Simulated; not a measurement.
## Single-point calculation of InGaP2

InGaP2 (R3m, 8 atoms in the cell), computed with DFT r2SCAN, scalar-relativistic, plane waves, PAW, no spin polarisation.

The structure derives from a Materials Project entry. It belongs to a series of runs on one base structure; here: the relaxed cell repeated 2 times.

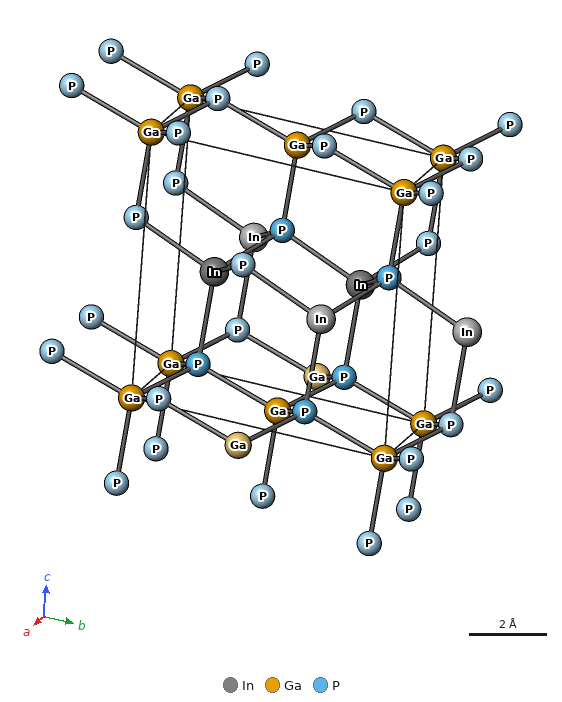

Fig. 1: The input geometry (ball-and-stick view of the cell of the calculation, seen slightly off an axis; neighbours outside the cell are drawn fainter). An atom can appear more than once, as a periodic image. Near neighbours in the periodic cell (some may lie outside the picture): In has 4 P at 2.50 to 2.55 Å; Ga has 4 P at 2.35 to 2.43 Å; P has 1 Ga at 2.35 Å and 3 In at 2.50 Å; P has 3 Ga at 2.43 Å and 1 In at 2.55 Å.

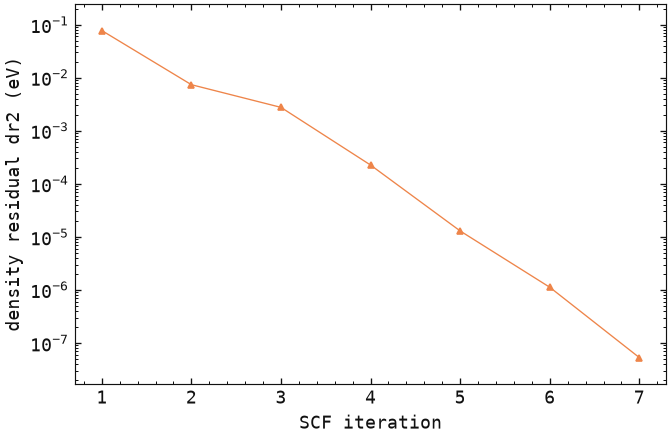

Fig. 2: Convergence of the self-consistent field: density residual dr2 against the SCF iteration. The residual falls at every step.

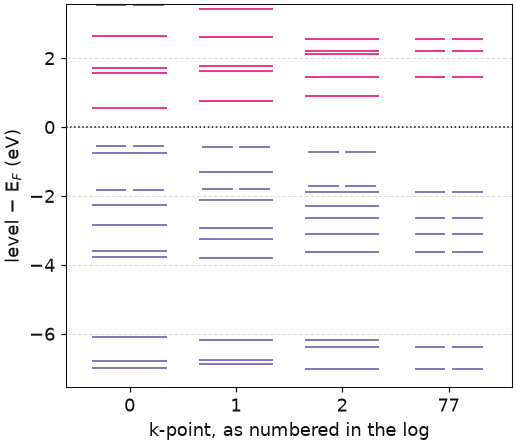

Fig. 3: Kohn–Sham levels near the Fermi level (dotted) at the few k-points that the log prints; levels within 0.02 eV of each other stand side by side. Among these points the highest filled and lowest empty levels are 1.08 eV apart, which is the gap on the mesh.

The input that produced these results follows, with the program's output.

## Input file
```yaml
crystal:
  lattice:
    - [-4.0137892383, 0.0, 0.0]
    - [0.0, 6.9520868916, 0.0]
    - [2.0068946192, -1.1586811486, -6.5882293356]
  atoms:
    - { symbol: In, position: [0.2490907404, 0.7496969135, 0.4981814807] }
    - { symbol: In, position: [0.7490907404, 0.2496969135, 0.4981814807] }
    - { symbol: Ga, position: [0.9996413048, 0.9998804349, 0.9992826095] }
    - { symbol: Ga, position: [0.4996413048, 0.4998804349, 0.9992826095] }
    - { symbol: P, position: [0.821047127, 0.9403490423, 0.642094254] }
    - { symbol: P, position: [0.321047127, 0.4403490423, 0.642094254] }
    - { symbol: P, position: [0.0552223279, 0.6850741093, 0.1104446558] }
    - { symbol: P, position: [0.5552223279, 0.1850741093, 0.1104446558] }
basis:
  ecutwfc: 500
kpoints:
  mp_grid: { grid: [8, 4, 8] }
hamiltonian:
  xc: r2scan
scf:
  occupations: { method: gaussian, width: 0.05 }
output:
  forces: true
  stress: true
  eigenvalues: true
```

Launch command:
```bash
dft run input.yaml --threads 2 --pin off --max-ram 5120MiB --backend cpu --events-out ev --progress --plain --runs-dir out
```

## The program's output
```
Engine: dft, x86_64-unknown-linux-gnu
Pseudopotentials: kind: paw
Pseudopotential: In, paw, valence charge 13, recommended cutoff 500 eV (meta_gga), In.paw
Pseudopotential: Ga, paw, valence charge 13, recommended cutoff 500 eV (meta_gga), Ga.paw
Pseudopotential: P, paw, valence charge 5, recommended cutoff 500 eV (meta_gga), P.paw
Functional definition: r2SCAN
  parameter k0 = 0.174
  parameter k1 = 0.065
  parameter a1 = 4.9479
  exchange = r2scan_x(k0 = k0, k1 = k1, a1 = a1)
  correlation = r2scan_c
Crystal: 8 atoms, lattice volume = 183.839 Å³
Basis set: ecut = 500 eV, 4719 PW (Γ), exchange–correlation on 120×216×216 points (64 copies of the dense FFT grid, shifted against one another)
Bands: 44, of which v1, the nominal top of the filled ones, is band 36 counted from 1 (35 counted from 0)
Symmetry: 4 space group operations
Space group: R3m (ITA 160), of the structure as read, at distance tolerance 5.7e-5 Å
k-points: 78 of 256 (time reversal used)
Non-local potential: In, projectors of the file, l = 0: 2, l = 1: 2, l = 2: 2, l = 3: 2
Non-local potential: Ga, projectors of the file, l = 0: 2, l = 1: 2, l = 2: 3, l = 3: 1
Non-local potential: P, projectors of the file, l = 0: 2, l = 1: 2, l = 2: 2
PAW form: soft (Blöchl's): semilocal exchange-correlation on the pseudo side does not see the compensation charge
PAW frozen core: In, regenerated for the run's functional (the file was generated under x = pbe(κ = 0.804, μ = 0.2195149727645171), c = pbe(β = 0.06672455060314922))
PAW frozen core: Ga, regenerated for the run's functional (the file was generated under x = pbe(κ = 0.804, μ = 0.2195149727645171), c = pbe(β = 0.06672455060314922))
PAW frozen core: P, regenerated for the run's functional (the file was generated under x = pbe(κ = 0.804, μ = 0.2195149727645171), c = pbe(β = 0.06672455060314922))
PAW one-centre angular grid: In, 590 points (default); XC on 289 of its mesh's 2783 points in the sphere
PAW one-centre angular grid: Ga, 590 points (default); XC on 160 Gauss nodes
PAW one-centre angular grid: P, 302 points (default); XC on 160 Gauss nodes
Initial density: superposition of atomic densities (neutral atoms: chi_scale 0, normalization atom), corrected by the library's trained network
Initial wavefunctions: pseudopotential atomic-orbital guess
Functional: x = r2scan, c = r2scan; τ floored in thin density (d = 2e-4 eV/Å³)
SCF iter   1: F=—  HF=-21844.084361 eV  |F-HF|=—  |Δ(HF+E_count)|=         —  Δρ=7.71e-3  dr2=7.72e-2  dr2_τ=3.73e-2  ethr=1.77e-3  ⟨swp⟩=8.3  Hψ=16039  notcnv=0  defer=2
preconditioner: auto → Resta (q_TF=auto, 2.334 Å⁻¹)  ε∞=3.6  [insulator: Δε(μ)=1.056 eV  Ē_g=14.317 eV  σ=0.050 eV  W_gap=1.00  n_scr=40 (ndim 8)  ℏωp=23.2 eV  f_vac=0.017  D(μ)=0.00/eV (n_scr^D=0)  ε∞_Penn≈3.6]
SCF iter   2: F=—  HF=-21844.113752 eV  |F-HF|=—  |Δ(HF+E_count)|=   2.94e-2  Δρ=2.38e-3  dr2=7.36e-3  dr2_τ=3.61e-4  ethr=1.07e-4  ⟨swp⟩=3.0  Hψ=7563  notcnv=0  defer=202
SCF iter   3: F=—  HF=-21844.112639 eV  |F-HF|=—  |Δ(HF+E_count)|=   1.11e-3  Δρ=1.66e-3  dr2=2.75e-3  dr2_τ=5.80e-5  ethr=1.02e-5  ⟨swp⟩=2.0  Hψ=5995  notcnv=0  defer=124
automatic band count: iteration 3 solves 43 bands in place of 44: the levels show a gap, and the empty bands left out lie too high to hold charge; the band table lists the bands solved (type scf.n_extra_bands for more)
SCF iter   4: F=—  HF=-21844.112861 eV  |F-HF|=—  |Δ(HF+E_count)|=   2.22e-4  Δρ=3.64e-4  dr2=2.25e-4  dr2_τ=7.60e-6  ethr=3.82e-6  ⟨swp⟩=2.7  Hψ=6170  notcnv=0  defer=124
SCF iter   5: F=—  HF=-21844.112914 eV  |F-HF|=—  |Δ(HF+E_count)|=   5.30e-5  Δρ=7.17e-5  dr2=1.29e-5  dr2_τ=6.15e-7  ethr=3.12e-7  ⟨swp⟩=2.1  Hψ=4198  notcnv=0  defer=124
SCF iter   6: F=—  HF=-21844.112823 eV  |F-HF|=—  |Δ(HF+E_count)|=   9.10e-5  Δρ=1.72e-5  dr2=1.12e-6  dr2_τ=3.52e-8  ethr=1.79e-8  ⟨swp⟩=2.9  Hψ=7292  notcnv=0  defer=124
SCF iter   7: F=-21844.112823 eV  HF=-21844.112823 eV  |F-HF|=1.11e-8  |Δ(HF+E_count)|=   2.46e-7  Δρ=4.90e-6  dr2=5.29e-8  dr2_τ=4.80e-9  ethr=1.39e-10  ⟨swp⟩=9.8  Hψ=17207  notcnv=0
SCF 1 converged in 7 iterations: F = -21844.112823 eV  dr2 = 5.29e-8
  greatest PAW one-centre occupation: 0.994 electrons in one spin orbital (limit 2), on the Ga atom at site 3 (counted from 0), in its partial waves of l = 2
SCF converged after 7 iterations
Free energy (F): -21844.112823 eV
Harris-Foulkes:  -21844.112823 eV  (|F-HF|=1.11e-8)
Internal energy: -21844.112823 eV  (E = F + TS)
E sigma→0 (E₀):  -21844.112823 eV
Fermi energy:    7.366183 eV
--- Per-component energies (eV) ---
  E_band       = -267.852371
  E_kinetic    = 995.879557
  E_local      = -7268.450918  (includes V_loc(G=0)·N_el)
  E_nonlocal   = 1724.547707
  E_hartree    = 3175.731739
  E_xc         = -758.985364
  E_vxc        = -590.760562  (∫ρ·V_xc dr)
  E_paw        = -14683.495822  (= ΣΔE_a)
  E_vpaw       = -1512.953482  (= ΣTr[D̂ρ^β])
  E_aug_tail   = -0.000056  (compensation charges beyond the density's cutoff)
  E_vtau       = 32.428789  (kinetic-family band-sum trace: ∫τ·v_τ [+ j·A + Jᵃ·Aᵃ] dr)
  E_ewald      = -5029.601250
  E_core_change = 0.261583  (= ΣΔE_core)
  E_smearing   = -0.000000  (= −TS)
  E_closure    = -0.000000  (closes the sum)
  Σ components = -21844.112823   (vs F -21844.112823, Δ=0.00e0)
--- Forces (eV/Å), atoms counted from 1 ---
  atom   1  In    -0.00000000    -0.00034320     0.00120587
  atom   2  In    -0.00000000    -0.00034320     0.00120587
  atom   3  Ga    -0.00000000    -0.00085650     0.00078661
  atom   4  Ga    -0.00000000    -0.00085650     0.00078661
  atom   5  P      0.00000000     0.00049777    -0.00123419
  atom   6  P      0.00000000     0.00049777    -0.00123419
  atom   7  P      0.00000000     0.00070233    -0.00078339
  atom   8  P      0.00000000     0.00070233    -0.00078339
  max |Σ_I F_I| component: 5.02e-5 eV/Å
--- Stress (GPa, compression-positive) ---
       -0.000992      -0.000000       0.000000
       -0.000000      -0.009866       0.001124
        0.000000       0.001124      -0.022051
  P = ⅓ Tr σ = -0.0110 GPa (-0.110 kbar)
--- Band table (eV; the first three rows and the last of 78) ---
  k-point 0: bands = ["-8.4146", "-8.4108", "-8.3709", "-8.3386", "-8.3386", "-8.3120", "-8.2771", "-8.2651", "-8.2651", "-8.2565", "-8.0766", "-7.9800", "-7.9124", "-7.9124", "-7.8674", "-7.8502", "-7.7805", "-7.7456", "-7.7455", "-7.7176", "-5.6948", "-3.7375", "-3.6003", "-3.3137", "0.3819", "0.5718", "1.2794", "3.5956", "3.7523", "4.5181", "5.1151", "5.5507", "5.5508", "6.6099", "6.8230", "6.8230", "7.9078", "8.9244", "9.0682", "10.0058", "10.9121", "10.9121", "10.9867"]
  k-point 1: bands = ["-8.4154", "-8.4102", "-8.3714", "-8.3384", "-8.3384", "-8.3122", "-8.2774", "-8.2650", "-8.2649", "-8.2566", "-8.0755", "-7.9815", "-7.9126", "-7.9126", "-7.8672", "-7.8498", "-7.7800", "-7.7457", "-7.7456", "-7.7175", "-5.6468", "-3.8617", "-3.6445", "-3.2450", "0.4962", "0.5966", "1.1876", "3.5516", "4.1154", "4.4235", "5.2408", "5.5751", "5.5752", "6.0721", "6.7712", "6.7712", "8.1132", "8.9843", "9.1313", "9.9644", "10.7858", "10.9853", "10.9853"]
  k-point 2: bands = ["-8.4174", "-8.4090", "-8.3726", "-8.3381", "-8.3380", "-8.3127", "-8.2781", "-8.2646", "-8.2646", "-8.2568", "-8.0730", "-7.9851", "-7.9132", "-7.9132", "-7.8667", "-7.8490", "-7.7788", "-7.7459", "-7.7458", "-7.7173", "-5.5063", "-4.1660", "-3.7132", "-3.1143", "0.3274", "0.9837", "1.1710", "3.7348", "4.2692", "4.7238", "5.0827", "5.4735", "5.6423", "5.6424", "6.6410", "6.6411", "8.2775", "8.8026", "9.4962", "9.5706", "9.9162", "11.1611", "11.1612"]
  k-point 77: bands = ["-8.4175", "-8.4175", "-8.3726", "-8.3726", "-8.3127", "-8.3127", "-8.2781", "-8.2781", "-8.2568", "-8.2568", "-8.0731", "-8.0731", "-7.8667", "-7.8667", "-7.8490", "-7.8490", "-7.7788", "-7.7788", "-7.7174", "-7.7174", "-3.7131", "-3.7131", "-3.1143", "-3.1143", "0.3273", "0.3273", "0.9837", "0.9837", "3.7348", "3.7348", "4.2693", "4.2693", "4.7238", "4.7238", "5.4736", "5.4736", "8.8026", "8.8026", "9.5705", "9.5705", "9.9162", "9.9162", "11.5184"]
```

## Results in brief

| quantity | value |
| --- | --- |
| outcome | converged |
| space group (tolerance 0.01 Å) | R3m (160) |
| electrons treated | 72 |
| free energy | −21844.1128 eV |
| Fermi energy | 7.366 eV |
| gap on the k-point mesh | 1.08 eV |
| pressure | −0.01 GPa |
| largest force (length of the vector) | 0.001 eV/Å |
| hardware | 2 threads of Intel Xeon @ 2.50GHz (Skylake/Cascade Lake), 189 GiB of memory available, shared host |
| wall time | 2 min (CPU time 4 min) |
| peak memory | 1.1 GiB |
